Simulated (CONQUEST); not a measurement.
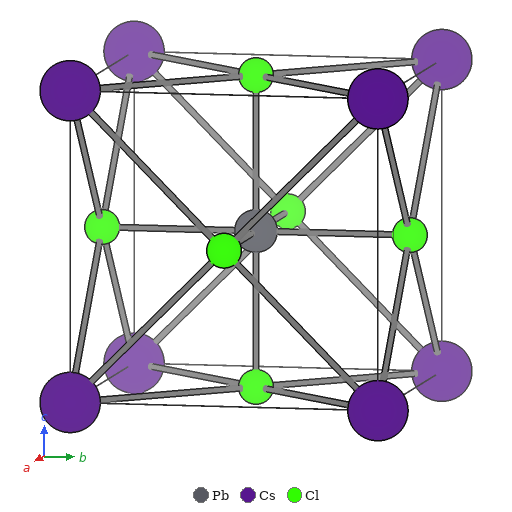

System: CsPbCl₃, space group Pm-3m (No. 221). The picture shows the conventional cell.

Structure:
```
CELL_PARAMETERS angstrom
5.60500 0.00000 0.00000
0.00000 5.60500 0.00000
0.00000 0.00000 5.60500
ATOMIC_POSITIONS crystal
Pb 0.50000 0.50000 0.50000
Cs 0.00000 0.00000 0.00000
Cl 0.50000 0.00000 0.50000
Cl 0.50000 0.50000 0.00000
Cl 0.00000 0.50000 0.50000
```

Computed with CONQUEST 1.3: DFT in numerical atomic orbitals with pseudopotentials, no spin polarisation; energies at scaled volumes of the given cell, shape and fractions fixed, counted from the fit's minimum, third-order Birch-Murnaghan fit. Level: PBEsol.

- k mesh: 5×5×5
- occupations: Fermi–Dirac
- smearing width: 0.05 eV
- potentials: PseudoDojo NC PBEsol
- program settings: basis DZP, grid points 60,60,60

What does the calculation give for the energy against volume? The volume takes the values 33.10, 33.81, 34.51, 35.22, 35.92, 36.63, 37.33 Å³/atom.

A third-order Birch–Murnaghan fit gives V0 = 35.62 Å³/atom, B0 = 25.2 GPa and B′ = 4.2. The energy is 15.82 meV/atom at volume 33.10 Å³/atom and 6.01 meV/atom at 37.33 Å³/atom; the lowest computed point is at volume 35.92 Å³/atom (0.20 meV/atom).

```tsv
volume (Å³/atom)	energy (meV/atom)
33.10	15.82
33.81	7.81
34.51	2.86
35.22	0.41
35.92	0.20
36.63	2.08
37.33	6.01
```

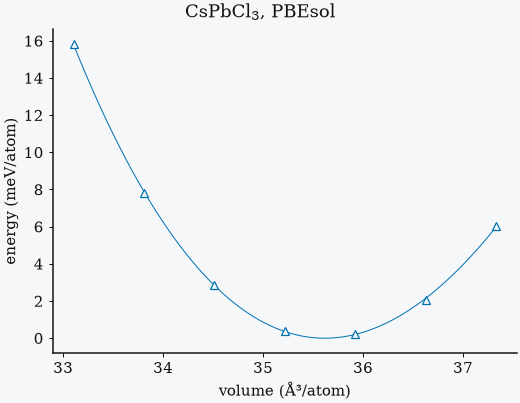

Keep in mind: spin-orbit coupling left out, heavy elements.

The PBEsol equation of state behind this took 25 min of wall time on one thread of Intel Xeon at 2.5 GHz (Skylake/Cascade Lake). The host was shared with other jobs.
